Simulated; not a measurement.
# F vacancy in BaF₂: how the atoms around it move

An F vacancy in BaF₂, a crystal with space group Fm3̄m: neutral, in a supercell of 53 atoms whose total spin moment was set to 1 μB. The atoms were relaxed with PBEsol.

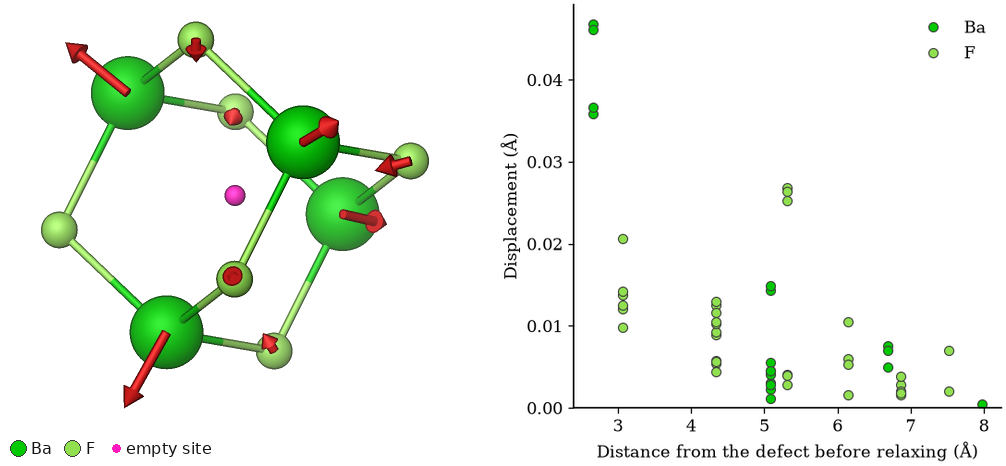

Left: the surroundings of the defect before relaxing, with arrows 32 times as long as the displacements. Right: how far each atom moves.

The nearest neighbours of the empty site are four Ba. Their distance from it grows from 2.66 to 2.70 Å on average. The largest displacement is 0.05 Å; beyond 4.3 Å, half the shortest distance between a defect and its periodic image, no atom moves by more than 0.03 Å.

Run time: 2.3 min on 4 threads of Arm Neoverse V2, shared host (relaxation of atoms, PBEsol, spin-polarised, Ba18F35, 53 atoms, k-mesh 1×1×1, cutoff 420 eV).
